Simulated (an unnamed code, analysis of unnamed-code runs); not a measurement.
**Does the charge change how F moves in BaSnF6 (R-3)?**

One jump of F in BaSnF6 (R-3) at several charges. The case: V_F hop (2.7 Å).

Program: analysis of the unnamed code runs 0.2.0. Level of theory: migration barriers of one hop by charge state from climbing-image bands, PBEsol; no image-charge correction, which largely cancels along a path. Results are calculated unless marked as measured.

## 1. The starting structure

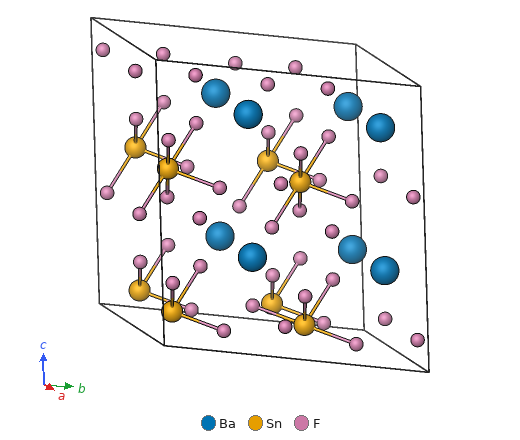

The starting structure, seen slightly off an axis (barium blue, tin orange, fluorine pink). Bonds to atoms that aren't drawn are left out.

The cell holds 63 atoms: 8 Ba, 8 Sn and 47 F. Its edges and angles: a = 9.874 Å, b = 9.874 Å, c = 9.874 Å, α = 97.5°, β = 97.5°, γ = 97.5°. It derives from BaSnF6 (space group R-3). Nearest the centre at fractional (0.710, 0.606, 0.185): F51 at 1.33 Å, Sn50 at 1.47 Å, F55 at 2.36 Å, F52 at 2.57 Å, Ba49 at 2.58 Å, F39 at 2.64 Å, F40 at 3.20 Å, F54 at 3.21 Å.

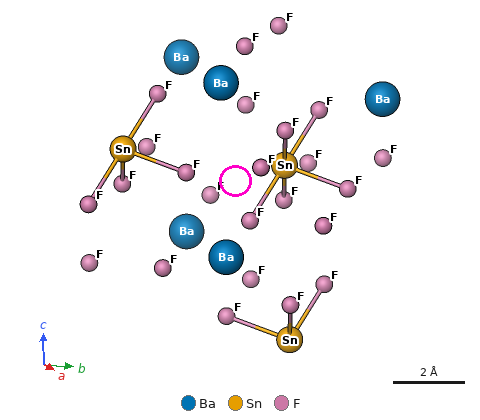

The atoms within 5 Å of the centre. A ring marks the middle of the ideal hop wherever no atom is near it. Bonds to atoms that aren't drawn are left out.

Structure file:

```xyz
63
Lattice="7.4210 4.2845 4.9054 -7.4210 4.2845 4.9054 0.0000 -8.5691 4.9054" Properties=species:S:1:pos:R:3 pbc="T T T"
Ba    0.0000    0.0000    0.0000
Sn    0.0000    0.0000    3.6791
F     0.3280   -1.5173    2.4463
F     1.1500    1.0427    2.4463
F     1.4780   -0.4746    4.9118
F    -1.1500   -1.0427    4.9118
F    -0.3280    1.5173    4.9118
F    -1.4780    0.4746    2.4463
Ba    0.0000   -4.2845    2.4527
Sn    0.0000   -4.2845    6.1318
F     0.3280   -5.8018    4.8990
F     1.1500   -3.2418    4.8990
F     1.4780   -4.7591    7.3646
F    -1.1500   -5.3272    7.3646
F    -0.3280   -2.7673    7.3646
F    -1.4780   -3.8100    4.8990
Ba   -3.7105    2.1423    2.4527
Sn   -3.7105    2.1423    6.1318
F    -3.3825    0.6250    4.8990
F    -2.5605    3.1850    4.8990
F    -2.2325    1.6677    7.3646
F    -4.8605    1.0996    7.3646
F    -4.0385    3.6596    7.3646
F    -5.1885    2.6168    4.8990
Ba   -3.7105   -2.1423    4.9054
Sn   -3.7105   -2.1423    8.5845
F    -3.3825   -3.6596    7.3518
F    -2.5605   -1.0996    7.3518
F    -2.2325   -2.6168    9.8173
F    -4.8605   -3.1850    9.8173
F    -4.0385   -0.6250    9.8173
F    -5.1885   -1.6677    7.3518
Ba    3.7105    2.1423    2.4527
Sn    3.7105    2.1423    6.1318
F     4.0385    0.6250    4.8990
F     4.8605    3.1850    4.8990
F     5.1885    1.6677    7.3646
F     2.5605    1.0996    7.3646
F     3.3825    3.6596    7.3646
F     2.2325    2.6168    4.8990
Ba    3.7105   -2.1423    4.9054
Sn    3.7105   -2.1423    8.5845
F     4.0385   -3.6596    7.3518
F     4.8605   -1.0996    7.3518
F     5.1885   -2.6168    9.8173
F     2.5605   -3.1850    9.8173
F     3.3825   -0.6250    9.8173
F     2.2325   -1.6677    7.3518
Ba    0.0000    4.2845    4.9054
Sn    0.0000    4.2845    8.5845
F     1.1500    5.3272    7.3518
F     1.4780    3.8100    9.8173
F    -1.1500    3.2418    9.8173
F    -0.3280    5.8018    9.8173
F    -1.4780    4.7591    7.3518
Ba    0.0000    0.0000    7.3582
Sn    0.0000    0.0000   11.0372
F     0.3280   -1.5173    9.8045
F     1.1500    1.0427    9.8045
F     1.4780   -0.4746   12.2700
F    -1.1500   -1.0427   12.2700
F    -0.3280    1.5173   12.2700
F    -1.4780    0.4746    9.8045
```

The cell's shortest repeat is 9.9 Å.

## 2. The bands

Climbing-image bands with the unnamed code at one point at (¼, ¼, ¼), on 8 threads of Arm Neoverse V1, shared host:

| charge | moment (μB) | images | iterations | energies along the band (eV) | time |
| --- | --- | --- | --- | --- | --- |
| +1 | 0 | 5 | 6 | 0.00, 0.02, 0.05, 0.06, 0.04, 0.02, 0.00 | 6.3 min |
| 0 | 1 | 5 | 7 | 0.00, 0.08, 0.31, 0.51, 0.31, 0.09, 0.00 | 20 min |

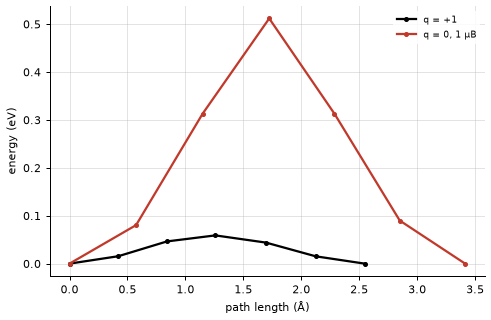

Energy along the path, by charge.

## 3. Barriers and rates

Arrhenius rates with an assumed prefactor of 1e13 per second. The hop rate by temperature:

```
temperature (K)  charge +1 (1/s)  charge +0, moment 1 (1/s)
            200           3.3e11                       1.28
            300           1.0e12                      25341
            400           1.8e12                      3.6e6
            600           3.2e12                      5.0e8
            800           4.3e12                      6.0e9
           1000           5.0e12                     2.6e10
```

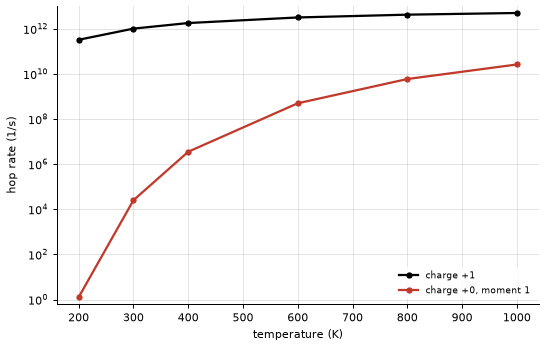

Hop rate, plotted against temperature.

## 4. Summary of results

| Quantity | Value |
| --- | --- |
| barrier at charge plus 1 | 0.06 eV |
| barrier at charge 0, 1 μB | 0.51 eV |

**Reading.** The barrier is lowest at charge +1 (0.06 eV) and highest at 0 (0.51 eV). No image-charge correction is applied. The order of the top as a saddle was not checked for all atoms, so a bent path could be lower. Keep in mind: one k-point off the zone centre stands for the whole zone; spin–orbit coupling, which can matter with heavy atoms, is left out.

[Logs are printed without paths, hosts, clocks, repeated set-up lines and the standing remarks that a program may print on its own settings, such as how far it seeks lower states.]

[Hosts, paths, dates, database ids (printed as entryN), source tags and the programs' standing remarks are cut or masked in the printed files.]
